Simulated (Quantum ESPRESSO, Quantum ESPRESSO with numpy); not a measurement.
# ZnSe (Stilleite): gap against imposed strain, fitted and tested on a withheld row

System: ZnSe (Stilleite), 1 Zn and 1 Se in the cell. From the study “ZnSe (Stilleite) under biaxial strain, [110] free”.

Method: DFT PBE, spin-orbit coupling, plane waves, PseudoDojo fully relativistic norm-conserving pseudopotentials, table fr-pbe-0.4-standard (Quantum ESPRESSO 7.5). Settings shared by all rows: cutoff 86 Ry, 6×6×6 k-mesh. Under compression the gap changes by +7 meV for each per cent of compression (line through 5 points, worst residual 5 meV). Under tension the gap changes by -93 meV for each per cent of tension (line through 5 points, worst residual 4 meV). Semilocal functionals usually give gaps that are too small, and light masses that are too light along with them.

In-plane strain imposed, axis [110] free.

Results; the value marked ? is withheld:

| imposed strain | gap (eV) |
| --- | --- |
| -0.03 | 1.0499 |
| -0.02 | 1.0533 |
| -0.01 | 1.0457 |
| -0.005 | 1.0384 |
| 0 | ? |
| 0.005 | 0.9882 |
| 0.01 | 0.9444 |
| 0.02 | 0.8502 |
| 0.03 | 0.7504 |

Choose a law, fit it, and give the withheld gap (imposed strain = 0).

**Law.** Strain of this kind splits degenerate edges, and another branch bounds the gap on each side of zero, so two straight lines meet in a kink at x = 0, where x is the imposed strain. In symbols, E_g = c0 + c1 min(x, 0) + c2 max(x, 0), with gap in eV.

**Fit.** Least squares on 8 rows gives c0 = 1.03877, c1 = -0.485641 and c2 = -9.55717.

| imposed strain | computed | fit | computed − fit |
| --- | --- | --- | --- |
| -0.03 | 1.0499 | 1.05334 | -0.00344 |
| -0.02 | 1.0533 | 1.04848 | 0.00482 |
| -0.01 | 1.0457 | 1.04363 | 0.00207 |
| -0.005 | 1.0384 | 1.04120 | -0.00280 |
| 0.005 | 0.9882 | 0.99098 | -0.00278 |
| 0.01 | 0.9444 | 0.94320 | 0.00120 |
| 0.02 | 0.8502 | 0.84763 | 0.00257 |
| 0.03 | 0.7504 | 0.75205 | -0.00165 |

The gap moves by 4.86 meV for each per cent of compression and by -95.6 meV for each per cent of tension.

**Prediction.** At imposed strain = 0 the law predicts 1.03877 eV. The computed value is 1.0296 eV, 0.00917 below the prediction (0.9 % of it). The row lies between fitted rows, so this is an interpolation. The miss is 3.2 times the rms residual of the fit, 0.00287.

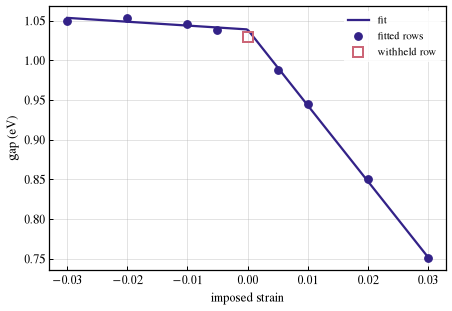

The rows, the fitted law and the withheld row.

Measured cost of this study's runs, whether or not they are used above (Quantum ESPRESSO's pw.x, PBE, spin-orbit, ZnSe, 2 atoms, cutoff 86 Ry), all on 4 MPI ranks of Arm Neoverse V1, shared host:

| run | k-mesh | dense mesh | runs | wall time |
| --- | --- | --- | --- | --- |
| SCF | 6×6×6 | – | 3 | 26 to 36 s each |
| cell relaxation | 6×6×6 | – | 1 | 2.7 min |
| states at fixed density | 12×12×12 | 12×12×12 | 1 | 83 s |
| bands at fixed density | – | – | 18 | 65 s to 2.1 min each |
| relaxation of atoms | 6×6×6 | – | 19 | 5.3 to 6.8 min each |
| states at fixed density | 8×8×8 | 8×8×8 | 8 | 1.8 to 1.9 min each |

Each time is that of one step. Some steps read the files of earlier runs, which need not all be listed here.

[Hosts, paths, dates, database ids (printed as entryN), source tags and the programs' standing remarks are cut or masked in the printed files.]
